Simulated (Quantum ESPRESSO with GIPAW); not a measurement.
# ²⁹Si powder pattern of Al₂Si₂O₅(OH)₄ at rest

Al₂Si₂O₅(OH)₄ (space group Cm, No. 8). GIPAW with PBEsol, as programmed for Quantum ESPRESSO, gave the shielding tensors, after the atoms had been relaxed in the given cell. Shifts (zero: tetramethylsilane) follow from the shieldings by a line fitted to 9 measured values of other solids, which scatter about it by 1.6 ppm. The plot shows what the Si site would give in a powder that doesn't spin, from the shielding tensor alone; couplings to other nuclei are left out, and 0.91 ppm of broadening is added.

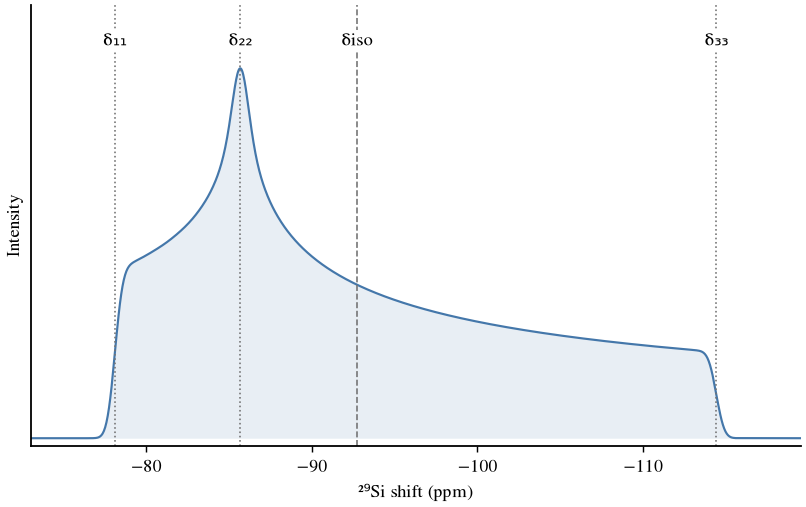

**At which shifts do the tensor's principal values lie?** −78.1, −85.7 and −114.4 ppm: the two ends and the peak between them.

**Where would the line stand under fast magic-angle spinning?** At their mean, −92.7 ppm.

**How large is the span?** 36.3 ppm.

Each Si atom has four O at 1.61 to 1.64 Å, three of them bridging. NMR of Al₂Si₂O₅(OH)₄ has been measured on another structure (P1).

Values given without a source come from calculations.

Wall times in the study that this comes from, which may hold more runs than are used here (PBEsol, Al2Si2H4O9, 17 atoms, k-mesh 4×4×3, cutoff 55 Ry), all on 4 MPI ranks of Arm Neoverse V1, shared host:

| program | run | wall time |
| --- | --- | --- |
| Quantum ESPRESSO's pw.x | SCF | 2.8 min |
| Quantum ESPRESSO's gipaw.x | NMR shieldings | 17 min |

Each time is that of one step. Some steps read the files of earlier runs, which need not all be listed here.

[This study's Quantum ESPRESSO runs used a patched development version (8.0dev).]
